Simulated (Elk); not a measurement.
# NbAgO3 (Pm-3m): optical spectra by all-electron TDDFT kernels and BSE, part 2 of 2

Aim: the absorption spectrum of NbAgO3 (Pm-3m) from independent particles, RPA, two TDDFT kernels and the Bethe-Salpeter equation.

Elk 11.2.3 (patched build); PBEsol with a scissors shift, linear response and BSE, all-electron APW+lo. Known limits of the many-body steps: not at the basis limit; coarse k mesh; bindings not settled in the k mesh.

So far. Step 7 (Bootstrap kernel): ε(0) = 8.94, tallest peak 9.85 at 3.11 eV. Step 8 (Adiabatic LDA kernel): ε(0) = 8.13, tallest peak 8.67 at 4.66 eV.

### 10. BSE

Level of this step: Bethe-Salpeter equation on PBEsol with a scissors shift, all-electron APW+lo (Elk).

Light makes an electron and a hole together. The Bethe-Salpeter equation adds their screened attraction and their exchange, in a window of bands around the gap.

elk.in reads:

```
tasks
  185
  186
  187

xctype
  22

rgkmax
  8.5

gmaxvr
  18.0

lmaxapw
  10

lmaxo
  8

nxlo
  2

lorbcnd
  .true.

autolinengy
  .true.

tshift
  .false.

ngridk
  4 4 4

vkloff
  0.05 0.15 0.25

nempty
  10

swidth
  0.00551

scissor
  0.00708

gmaxrf
  2.5

wplot
  214 100 0
  0.0 0.3942

optcomp
  1 1
  2 2
  3 3

nvbse
  4

ncbse
  4

sppath
  './'

avec
  7.6042314693 0.0000000000 0.0000000000
  0.0000000000 7.6042314693 0.0000000000
  0.0000000000 0.0000000000 7.6042314693

atoms
  3
  'Nb.in'
  1
  0.0000000000 0.0000000000 0.0000000000
  'Ag.in'
  1
  0.5000000000 0.5000000000 0.5000000000
  'O.in'
  3
  0.5000000000 0.0000000000 0.0000000000
  0.0000000000 0.5000000000 0.0000000000
  0.0000000000 0.0000000000 0.5000000000
```

Started as:

```bash
$ OMP_NUM_THREADS=4 elk > log
```

Numbers of over 12 decimals in the logs are rounded to 6 here.

The log of the run:

```text
┌─────────────────────────────────┐
│ Elk code version 11.2.3 started │
└─────────────────────────────────┘

Info(readinput): the functional depends on the density's gradient
 muffin-tin radial points multiplied by    2.00000
 (not where nrmtscf is given)

┌────────────────────┐
│ Current task : 185 │
└────────────────────┘
Info(checkmt): changed muffin-tin radius of species 1 (Nb) from   2.6000 to   2.2172
Info(checkmt): changed muffin-tin radius of species 3 (O) from   1.8000 to   1.5350

Info(writehmlbse): setting up BSE Hamiltonian matrix
Info(hmlxbse): 1 of 64 k-points
Info(hmlxbse): 2 of 64 k-points
[... further progress lines ...]

Info(writehmlbse): BSE Hamiltonian matrix written to HMLBSE.OUT

┌────────────────────┐
│ Current task : 186 │
└────────────────────┘
Info(writeevbse): diagonalising the BSE Hamiltonian matrix

Info(writeevbse):
 BSE eigenvectors and eigenvalues written to EVBSE.OUT
 BSE eigenvalues written to EIGVAL_BSE.OUT

┌────────────────────┐
│ Current task : 187 │
└────────────────────┘

Info(dielectric_bse):
 dielectric tensor written to EPSILON_BSE_ij.OUT
 for components
  i = 1, j = 1
  i = 2, j = 2
  i = 3, j = 3

┌──────────────────┐
│ Elk code stopped │
└──────────────────┘
```

It took 3.1 min on 4 threads of Arm Neoverse V2, shared host; peak memory 0.36 GiB; 14 min of CPU time.

ε(0) = 4.86, tallest peak 6.71 at 2.81 eV; lowest state 1.527 eV.

The ε₂, BSE has structure finer than the step of the table below, so its rows give means over 1 eV, whole bins alone (the curve runs from 0 to 10.7 eV). Peaks (eV: height): 1.6: 5.30, 2.8: 6.71.

Broadening 0.15 eV; scissors 0.19 eV from TB09; shifted mesh; transition window only; mean of xx, yy and zz. Limits: finite bands, cutoff and mesh; coarse k mesh; exciton not shown settled in the k mesh. Table of ε₂, BSE by photon energy; means over each step:

```
photon energy (eV)  ε₂, BSE
                 1    0.866
                 2     4.10
                 3     5.78
                 4     3.43
                 5    0.906
                 6    0.352
                 7   0.0616
                 8   0.0298
                 9   0.0182
                10   0.0122
```

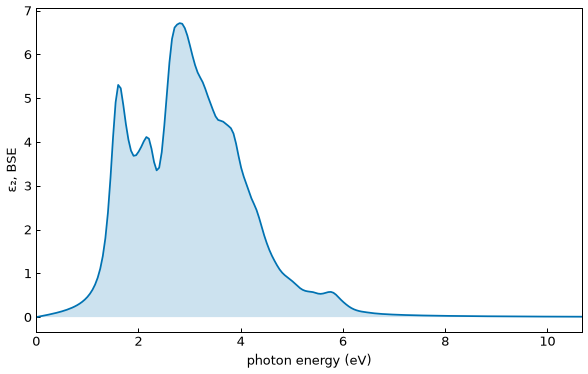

ε₂, BSE, plotted against photon energy.

### 11. BSE, triplet (no exchange term)

elk.in, as its differences from that of step 10:

```diff
@@ -65,2 +65,5 @@
 
+hxbse
+  .false.
+
 sppath
```

Started as:

```bash
$ OMP_NUM_THREADS=4 elk > log
```

The log of the run:

```text
┌─────────────────────────────────┐
│ Elk code version 11.2.3 started │
└─────────────────────────────────┘

Info(readinput): the functional depends on the density's gradient
 muffin-tin radial points multiplied by    2.00000
 (not where nrmtscf is given)

┌────────────────────┐
│ Current task : 185 │
└────────────────────┘
Info(checkmt): changed muffin-tin radius of species 1 (Nb) from   2.6000 to   2.2172
Info(checkmt): changed muffin-tin radius of species 3 (O) from   1.8000 to   1.5350

Info(writehmlbse): setting up BSE Hamiltonian matrix
Info(hmldbse): 1 of 64 k-points
Info(hmldbse): 2 of 64 k-points
[... further progress lines ...]

Info(writehmlbse): BSE Hamiltonian matrix written to HMLBSE.OUT

┌────────────────────┐
│ Current task : 186 │
└────────────────────┘
Info(writeevbse): diagonalising the BSE Hamiltonian matrix

Info(writeevbse):
 BSE eigenvectors and eigenvalues written to EVBSE.OUT
 BSE eigenvalues written to EIGVAL_BSE.OUT

┌────────────────────┐
│ Current task : 187 │
└────────────────────┘

Info(dielectric_bse):
 dielectric tensor written to EPSILON_BSE_ij.OUT
 for components
  i = 1, j = 1
  i = 2, j = 2
  i = 3, j = 3

┌──────────────────┐
│ Elk code stopped │
└──────────────────┘
```

Run time: 2.2 min. Hardware: 4 threads; peak memory 0.34 GiB.

The lowest triplet lies at 1.521 eV; without spin-orbit coupling triplets are dark, so no spectrum is read.

### 12. BSE, no direct term

elk.in, as its differences from that of step 11:

```diff
@@ -65,3 +65,3 @@
 
-hxbse
+hdbse
   .false.
```

Started as:

```bash
$ OMP_NUM_THREADS=4 elk > log
```

The log of the run:

```text
┌─────────────────────────────────┐
│ Elk code version 11.2.3 started │
└─────────────────────────────────┘

Info(readinput): the functional depends on the density's gradient
 muffin-tin radial points multiplied by    2.00000
 (not where nrmtscf is given)

┌────────────────────┐
│ Current task : 185 │
└────────────────────┘
Info(checkmt): changed muffin-tin radius of species 1 (Nb) from   2.6000 to   2.2172
Info(checkmt): changed muffin-tin radius of species 3 (O) from   1.8000 to   1.5350

Info(writehmlbse): setting up BSE Hamiltonian matrix
Info(hmlxbse): 1 of 64 k-points
Info(hmlxbse): 2 of 64 k-points
[... further progress lines ...]

Info(writehmlbse): BSE Hamiltonian matrix written to HMLBSE.OUT

┌────────────────────┐
│ Current task : 186 │
└────────────────────┘
Info(writeevbse): diagonalising the BSE Hamiltonian matrix

Info(writeevbse):
 BSE eigenvectors and eigenvalues written to EVBSE.OUT
 BSE eigenvalues written to EIGVAL_BSE.OUT

┌────────────────────┐
│ Current task : 187 │
└────────────────────┘

Info(dielectric_bse):
 dielectric tensor written to EPSILON_BSE_ij.OUT
 for components
  i = 1, j = 1
  i = 2, j = 2
  i = 3, j = 3

┌──────────────────┐
│ Elk code stopped │
└──────────────────┘
```

It took 52 s on 4 threads; peak memory 0.36 GiB.

ε(0) = 4.18, tallest peak 5.79 at 3.26 eV; lowest state 1.815 eV.

### 13. BSE, fewer transitions

elk.in, as its differences from that of step 12:

```diff
@@ -60,9 +60,6 @@
 nvbse
-  4
+  3
 
 ncbse
-  4
-
-hdbse
-  .false.
+  3
```

Started as:

```bash
$ OMP_NUM_THREADS=4 elk > log
```

The log of the run:

```text
┌─────────────────────────────────┐
│ Elk code version 11.2.3 started │
└─────────────────────────────────┘

Info(readinput): the functional depends on the density's gradient
 muffin-tin radial points multiplied by    2.00000
 (not where nrmtscf is given)

┌────────────────────┐
│ Current task : 185 │
└────────────────────┘
Info(checkmt): changed muffin-tin radius of species 1 (Nb) from   2.6000 to   2.2172
Info(checkmt): changed muffin-tin radius of species 3 (O) from   1.8000 to   1.5350

Info(writehmlbse): setting up BSE Hamiltonian matrix
Info(hmlxbse): 1 of 64 k-points
Info(hmlxbse): 2 of 64 k-points
[... further progress lines ...]

Info(writehmlbse): BSE Hamiltonian matrix written to HMLBSE.OUT

┌────────────────────┐
│ Current task : 186 │
└────────────────────┘
Info(writeevbse): diagonalising the BSE Hamiltonian matrix

Info(writeevbse):
 BSE eigenvectors and eigenvalues written to EVBSE.OUT
 BSE eigenvalues written to EIGVAL_BSE.OUT

┌────────────────────┐
│ Current task : 187 │
└────────────────────┘

Info(dielectric_bse):
 dielectric tensor written to EPSILON_BSE_ij.OUT
 for components
  i = 1, j = 1
  i = 2, j = 2
  i = 3, j = 3

┌──────────────────┐
│ Elk code stopped │
└──────────────────┘
```

Elapsed: 2.4 min, on 4 threads; peak memory 0.35 GiB.

ε(0) = 4.40, tallest peak 5.70 at 2.96 eV; lowest state 1.527 eV.

### 14. BSE, beyond Tamm-Dancoff

elk.in, as its differences from that of step 13:

```diff
@@ -60,6 +60,9 @@
 nvbse
-  3
+  4
 
 ncbse
-  3
+  4
+
+bsefull
+  .true.
```

Started as:

```bash
$ OMP_NUM_THREADS=4 elk > log
```

The log of the run:

```text
┌─────────────────────────────────┐
│ Elk code version 11.2.3 started │
└─────────────────────────────────┘

Info(readinput): the functional depends on the density's gradient
 muffin-tin radial points multiplied by    2.00000
 (not where nrmtscf is given)

┌────────────────────┐
│ Current task : 185 │
└────────────────────┘
Info(checkmt): changed muffin-tin radius of species 1 (Nb) from   2.6000 to   2.2172
Info(checkmt): changed muffin-tin radius of species 3 (O) from   1.8000 to   1.5350

Info(writehmlbse): setting up BSE Hamiltonian matrix
Info(hmlxbse): 1 of 64 k-points
Info(hmlxbse): 2 of 64 k-points
[... further progress lines ...]

Info(writehmlbse): BSE Hamiltonian matrix written to HMLBSE.OUT

┌────────────────────┐
│ Current task : 186 │
└────────────────────┘
Info(writeevbse): diagonalising the BSE Hamiltonian matrix

Info(writeevbse):
 BSE eigenvectors and eigenvalues written to EVBSE.OUT
 BSE eigenvalues written to EIGVAL_BSE.OUT

┌────────────────────┐
│ Current task : 187 │
└────────────────────┘

Info(dielectric_bse):
 dielectric tensor written to EPSILON_BSE_ij.OUT
 for components
  i = 1, j = 1
  i = 2, j = 2
  i = 3, j = 3

┌──────────────────┐
│ Elk code stopped │
└──────────────────┘
```

It took 5.3 min on 4 threads; peak memory 0.41 GiB.

ε(0) = 4.86, tallest peak 6.72 at 2.81 eV; lowest state 1.526 eV.

### 15. BSE, more valence bands than there are

elk.in, as its differences from that of step 14:

```diff
@@ -60,3 +60,3 @@
 nvbse
-  4
+  200
 
@@ -64,5 +64,2 @@
   4
-
-bsefull
-  .true.
```

Started as:

```bash
$ OMP_NUM_THREADS=4 elk > log
```

The log of the run:

```text
┌─────────────────────────────────┐
│ Elk code version 11.2.3 started │
└─────────────────────────────────┘

Info(readinput): the functional depends on the density's gradient
 muffin-tin radial points multiplied by    2.00000
 (not where nrmtscf is given)

┌────────────────────┐
│ Current task : 185 │
└────────────────────┘
Info(checkmt): changed muffin-tin radius of species 1 (Nb) from   2.6000 to   2.2172
Info(checkmt): changed muffin-tin radius of species 3 (O) from   1.8000 to   1.5350

Error(genidxbse): not enough valence states, reduce nvbse
```

Elapsed: 0.74 s, on 4 threads; peak memory 0.15 GiB.

The run stopped with an error after 0.74 s.

The program's words: Error(genidxbse): not enough valence states, reduce nvbse

The fault put into this input: more valence bands than there are.

### 16. The spectra together

All on the shifted 4×4×4 mesh, broadened by 0.15 eV. Times are wall times on 4 threads of Arm Neoverse V2, shared host, good to a factor of about two. BSE times leave out the screening step.

```
                          level  ε(0)  tallest peak (eV)  height  lowest state (eV)  binding (eV)     time
          independent particles  8.21               4.66    8.59                  -             -    6.1 s
          RPA with local fields  8.08               4.66    8.69                  -             -     45 s
               bootstrap kernel  8.94               3.11    9.85                  -             -     46 s
           adiabatic LDA kernel  8.13               4.66    8.67                  -             -     49 s
                            BSE  4.86               2.81    6.71              1.527         0.285  3.1 min
BSE, triplet (no exchange term)     -                  -       -              1.521         0.291  2.2 min
            BSE, no direct term  4.18               3.26    5.79              1.815        -0.003     52 s
         BSE, fewer transitions  4.40               2.96    5.70              1.527         0.285  2.4 min
       BSE, beyond Tamm-Dancoff  4.86               2.81    6.72              1.526         0.286  5.3 min
```

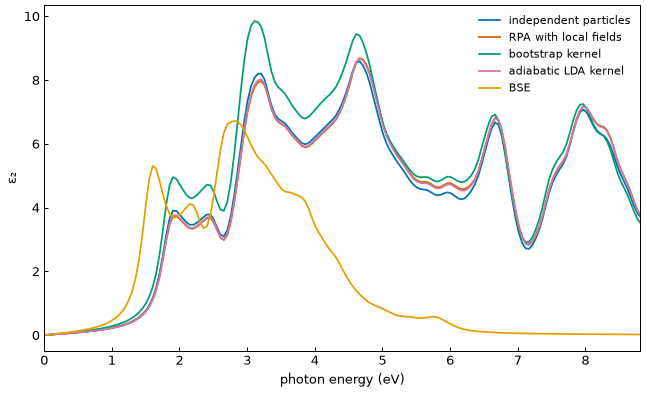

ε₂ at each level.

### 17. Summary of results

```json
{"PBEsol gap": "1.32 eV", "TB09 gap": "1.73 eV (loop not fully converged; the shift rests on it)", "lowest exciton, BSE": "1.53 eV (not settled in the k mesh)", "kernel nearest to BSE": "bootstrap kernel"}
```

**Reading.** Judged by the weight under ε₂ up to 1 eV above the direct gap, bootstrap kernel comes nearest to BSE (81 % of it); the others hold 64 % (independent particles), 62 % (adiabatic LDA kernel) and 62 % (RPA with local fields). BSE puts the lowest exciton at 1.53 eV, 0.29 eV under the least direct gap on this mesh; one mesh cell's Coulomb term is 0.31 eV, so the binding is not shown settled. Local fields lower ε(0) from 8.21 to 8.08. BSE gives 4.86 from its narrow window of bands, against 4.18 without the direct term. No kernel puts its tallest peak under the direct gap; smaller peaks under it are not judged by this test. The variant «triplet (no exchange term)» moves the lowest state by −0.006 eV. The variant «no direct term» moves the lowest state by +0.288 eV. The variant «fewer transitions» moves the lowest state by under 1 meV. The variant «beyond Tamm-Dancoff» moves the lowest state by under 1 meV. The mesh is coarse, so peak shapes are jagged and only trends between levels carry over. The shifted mesh breaks the symmetry, so axes that should agree can differ.

[Paths, hosts, dates, memory and timing lines, banners, echoed tables and standing remarks are left out of the program output.]

[Logs are printed without paths, hosts, clocks, repeated set-up lines and the standing remarks that a program may print on its own settings, such as how far it seeks lower states.]

[Runs of the session that timed out or met a known fault of the program may be left out.]

[Hosts, paths, dates, database ids (printed as entryN), source tags and the programs' standing remarks are cut or masked in the printed files.]
